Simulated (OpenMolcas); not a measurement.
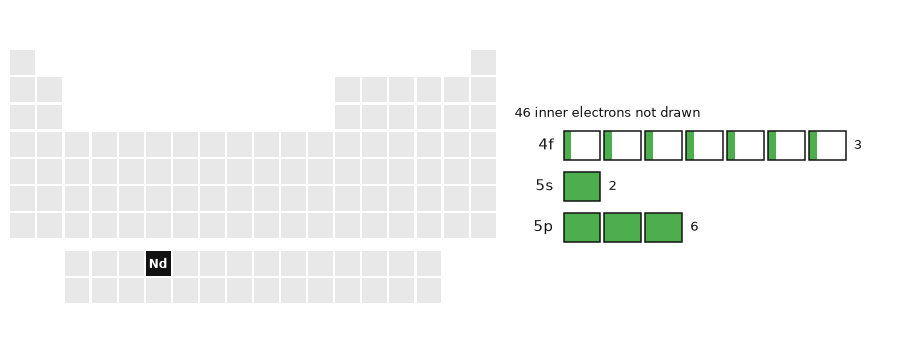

Left, the place of neodymium in the periodic table; right, the outer shells of the leading configuration of the lowest level: a box for each of the 2l + 1 orbitals, shaded by the share of the shell that is filled, with the electron count at the right.

## Nd³⁺: multiconfigurational calculation (part 1 of 2)

Nd³⁺, among 6 point charges of −1 e at 2.6 Å, tetragonal octahedron (D4h), axial distortion 0.85, whose field is part of the energies. Computed at this level: state-averaged CASSCF, active space 3 electrons in the shell 4f, basis ANO-RCC-VDZP, DKH2 scalar Hamiltonian, spin-orbit coupling by RASSI with atomic mean-field integrals (OpenMolcas).

## Input file
```
&GATEWAY
Coord
1

Nd 0.0 0.0 0.0
Basis=ANO-RCC-VDZP
Group=XYZ
NoMove
AngMom=0.0 0.0 0.0
AMFI
XField
3 Angstrom 0
2.600000 0.000000 0.000000 -1.000000
0.000000 2.600000 0.000000 -1.000000
0.000000 0.000000 2.210000 -1.000000
&SEWARD
&RASSCF
FileOrb=start.orb
Symmetry=2
Spin=4
nActEl=3 0 0
Inactive=15 12
Ras2=0 7
CIRoot=35 35 1
SDav=35
CIMx=300
Iter=120 100
PrWF=0.3
OrbListing=Nothing
MaxOrb=0
>>> COPY $Project.JobIph JOB001
&RASSCF
FileOrb=start.orb
Symmetry=2
Spin=2
nActEl=3 0 0
Inactive=15 12
Ras2=0 7
CIRoot=112 112 1
SDav=112
CIMx=300
Iter=120 100
PrWF=0.3
OrbListing=Nothing
MaxOrb=0
CIOnly
>>> COPY $Project.JobIph JOB002
&RASSI
NrOfJobIphs=2 35 89
1 2 3 4 5 6 7 8 9 10 11 12 13 14 15 16 17 18 19 20 21 22 23 24 25 26 27
28 29 30 31 32 33 34 35
1 2 3 4 5 6 7 8 9 10 11 12 13 14 15 16 17 18 19 20 21 22 23 24 25 26 27
28 29 30 31 32 33 34 35 36 37 38 39 40 41 42 43 44 45 46 47 48 49 50 51
52 53 54 55 56 57 58 59 60 61 62 63 64 65 66 67 68 69 70 71 72 73 74 75
76 77 78 79 80 81 82 83 84 85 86 87 88 89
IphNames
JOB001
JOB002
EJob
SpinOrbit
DIPRint=1.0
SOCoupling=1000.0
Subsets=2
Property=9
'ANGMOM' 1 'ANGMOM' 2 'ANGMOM' 3 'MLTPL  1' 1 'MLTPL  1' 2 'MLTPL  1' 3
'AMFI' 1 'AMFI' 2 'AMFI' 3
SOProperty=3
'ANGMOM' 1 'ANGMOM' 2 'ANGMOM' 3
```

The file start.orb holds starting orbitals from an earlier step. A driver script formed the levels outside the program, from RASSI's spin-orbit matrix and the active-space energies, averaged over the components of each term or state.

Hardware: 1 thread of Intel Xeon (Sapphire Rapids), 16 GiB of memory available, shared host.

Run as:
```bash
OMP_NUM_THREADS=1 MOLCAS_MEM=2252 MOLCAS_PROJECT=a pymolcas a.inp > a.log  # once for each step of the input, in one work folder
```

## Log (extracts)
```
--- SEWARD ---
Basis set label: ND.ANO-RCC...7S6P4D2F1G.

      Electronic valence basis set:
      ------------------
      Associated Effective Charge  60.000000 au
      Associated Actual Charge     60.000000 au
      Nuclear Model: Point charge

      Shell  nPrim  nBasis  Cartesian Spherical Contaminant
         s      25       7        X
         p      22       6        X
         d      15       4                 X
         f      11       2                 X
         g       4       1                 X
                  Relativistic Douglas-Kroll-Hess integrals:
                    - DKH order of Hamiltonian: 2
                    - DKH order of Properties : 0
                  Atomic mean-field integrals
--- RASSCF ---
Wave function specifications:
      -----------------------------

      Number of closed shell electrons          54
      Number of electrons in active shells       3
      Max number of holes in RAS1 space          0
      Max nr of electrons in RAS3 space          0
      Number of inactive orbitals               27
      Number of active orbitals                  7
      Number of secondary orbitals              34
      Spin quantum number                      1.5
      State symmetry                             2
Orbital specifications:
      -----------------------

      Symmetry species                           1   2
                                                ag  au
      Frozen orbitals                            0   0
      Inactive orbitals                         15  12
      Active orbitals                            0   7
      RAS1 orbitals                              0   0
      RAS2 orbitals                              0   7
      RAS3 orbitals                              0   0
      Secondary orbitals                        21  13
      Deleted orbitals                           0   0
      Number of basis functions                 36  32
      Number of CSFs                            35
      Number of root(s) required                35
      Iter CI   SX   CI       RASSCF       Energy    max ROT     max BLB   max BLB  Level Ln srch  Step   QN
          iter iter root      energy       change     param      element    value   shift minimum  type update
 Nr of preliminary CI iterations:   1
      Total energies have been shifted. Add                -9000.00 au
        1   1    8    0  -618.45922020    0.00E+00  -8.91E-02   12  25 2 -2.17E-01*  0.20   0.00    SX    NO
        2   1    8    0  -618.53942961   -8.02E-02*  4.15E-02   13  26 1  7.11E-02*  0.47   0.00    SX    NO
        3   1    8    0  -618.54881065   -9.38E-03* -9.98E-03   14  27 1 -2.02E-02*  0.39   0.00    SX    NO
        4   1    7    0  -618.54968953   -8.79E-04* -4.49E-03   13  26 1  7.23E-03*  0.42   0.00    SX    NO
        5   1    7    0  -618.54979435   -1.05E-04* -8.50E-04   14  27 1 -2.42E-03*  0.41   0.78    QN   YES
        6   1    6    0  -618.54980755   -1.32E-05*  1.88E-04   12  22 2  5.89E-04*  0.41   1.08    QN   YES
        7   1    5    0  -618.54980801   -4.60E-07*  9.85E-05   12  16 2  1.68E-04*  0.41   1.27    QN   YES
        8   1    5    0  -618.54980805   -4.64E-08*  5.63E-05   12  16 2  4.10E-05   0.41   0.99    QN   YES
        9   1    4    0  -618.54980806   -3.57E-09   9.58E-06   12  22 2 -1.57E-05   0.41   1.04    QN   YES
      Convergence after  9 iterations
       10   1    4    0  -618.54980806   -5.73E-10   9.58E-06   12  22 2 -3.68E-06   0.41   1.04    QN   YES
      Natural orbitals and occupation numbers for root  1
      sym 2:   0.505160   0.494840   0.500690   0.000000   0.505160   0.499310   0.494840
      Natural orbitals and occupation numbers for root  2
      sym 2:   0.505627   0.494373   0.499579   0.000000   0.505627   0.500421   0.494373
      Natural orbitals and occupation numbers for root  3
      sym 2:   0.766237   0.233763   0.533789   0.228671   0.766237   0.237541   0.233763
::    RASSCF root number  1 Total energy:  -9618.61779340
::    RASSCF root number  2 Total energy:  -9618.61779336
::    RASSCF root number  3 Total energy:  -9618.61644511
::    RASSCF root number  4 Total energy:  -9618.61640742
::    RASSCF root number  5 Total energy:  -9618.61640742
::    RASSCF root number  6 Total energy:  -9618.61633346
::    RASSCF root number  7 Total energy:  -9618.61633346
::    RASSCF root number  8 Total energy:  -9618.61632166
::    RASSCF root number  9 Total energy:  -9618.61617268
::    RASSCF root number 10 Total energy:  -9618.61599712
::    RASSCF root number 11 Total energy:  -9618.61597778
::    RASSCF root number 12 Total energy:  -9618.61597778
::    RASSCF root number 13 Total energy:  -9618.61594244
::    RASSCF root number 14 Total energy:  -9618.55129012
::    RASSCF root number 15 Total energy:  -9618.55056855
::    RASSCF root number 16 Total energy:  -9618.55056855
::    RASSCF root number 17 Total energy:  -9618.54988399
::    RASSCF root number 18 Total energy:  -9618.54962682
::    RASSCF root number 19 Total energy:  -9618.54932465
::    RASSCF root number 20 Total energy:  -9618.54893211
::    RASSCF root number 21 Total energy:  -9618.54893211
::    RASSCF root number 22 Total energy:  -9618.51275143
::    RASSCF root number 23 Total energy:  -9618.51243755
::    RASSCF root number 24 Total energy:  -9618.51243755
::    RASSCF root number 25 Total energy:  -9618.51198578
::    RASSCF root number 26 Total energy:  -9618.51132780
::    RASSCF root number 27 Total energy:  -9618.51132579
::    RASSCF root number 28 Total energy:  -9618.51132579
::    RASSCF root number 29 Total energy:  -9618.51095234
::    RASSCF root number 30 Total energy:  -9618.51055460
--- RASSCF ---
Wave function specifications:
      -----------------------------

      Number of closed shell electrons          54
      Number of electrons in active shells       3
      Max number of holes in RAS1 space          0
      Max nr of electrons in RAS3 space          0
      Number of inactive orbitals               27
      Number of active orbitals                  7
      Number of secondary orbitals              34
      Spin quantum number                      0.5
      State symmetry                             2
Orbital specifications:
      -----------------------

      Symmetry species                           1   2
                                                ag  au
      Frozen orbitals                            0   0
      Inactive orbitals                         15  12
      Active orbitals                            0   7
      RAS1 orbitals                              0   0
      RAS2 orbitals                              0   7
      RAS3 orbitals                              0   0
      Secondary orbitals                        21  13
      Deleted orbitals                           0   0
      Number of basis functions                 36  32
      Number of CSFs                           112
      Number of root(s) required               112
      Iter CI   SX   CI       RASSCF       Energy    max ROT     max BLB   max BLB  Level Ln srch  Step   QN
          iter iter root      energy       change     param      element    value   shift minimum  type update
 Nr of preliminary CI iterations:   1
        1   1    0    0 -9618.44904198    0.00E+00   0.00E+00   16  29 2 -7.23E-03*  0.00   0.00    SX    NO
      Natural orbitals and occupation numbers for root  1
      sym 2:   0.385968   0.471248   0.446449   0.431972   0.385968   0.431946   0.446449
      Natural orbitals and occupation numbers for root  2
      sym 2:   0.401450   0.460934   0.437517   0.385049   0.455757   0.443974   0.415319
      Natural orbitals and occupation numbers for root  3
      sym 2:   0.455757   0.460934   0.401450   0.385049   0.437517   0.443974   0.415319
::    RASSCF root number  1 Total energy:  -9618.55118406
::    RASSCF root number  2 Total energy:  -9618.55113729
::    RASSCF root number  3 Total energy:  -9618.55113729
::    RASSCF root number  4 Total energy:  -9618.55104155
::    RASSCF root number  5 Total energy:  -9618.55096249
::    RASSCF root number  6 Total energy:  -9618.55096249
::    RASSCF root number  7 Total energy:  -9618.55076484
::    RASSCF root number  8 Total energy:  -9618.55063998
::    RASSCF root number  9 Total energy:  -9618.55063998
::    RASSCF root number 10 Total energy:  -9618.55058005
::    RASSCF root number 11 Total energy:  -9618.55055313
::    RASSCF root number 12 Total energy:  -9618.52993379
::    RASSCF root number 13 Total energy:  -9618.52983725
::    RASSCF root number 14 Total energy:  -9618.52983725
::    RASSCF root number 15 Total energy:  -9618.52956477
::    RASSCF root number 16 Total energy:  -9618.52951269
::    RASSCF root number 17 Total energy:  -9618.52896085
::    RASSCF root number 18 Total energy:  -9618.52896085
::    RASSCF root number 19 Total energy:  -9618.52814306
::    RASSCF root number 20 Total energy:  -9618.52814035
::    RASSCF root number 21 Total energy:  -9618.52061117
::    RASSCF root number 22 Total energy:  -9618.52061117
::    RASSCF root number 23 Total energy:  -9618.51867742
::    RASSCF root number 24 Total energy:  -9618.51867432
::    RASSCF root number 25 Total energy:  -9618.51750525
::    RASSCF root number 26 Total energy:  -9618.51750525
::    RASSCF root number 27 Total energy:  -9618.51692063
::    RASSCF root number 28 Total energy:  -9618.51675478
::    RASSCF root number 29 Total energy:  -9618.51660517
::    RASSCF root number 30 Total energy:  -9618.51660517
```

(Continued in part 2.) Outcome of the run: converged.

Cost: the OpenMolcas run behind this took 33 s of wall time on one thread of Intel Xeon Platinum 8488C (Sapphire Rapids). The machine was shared with other jobs.
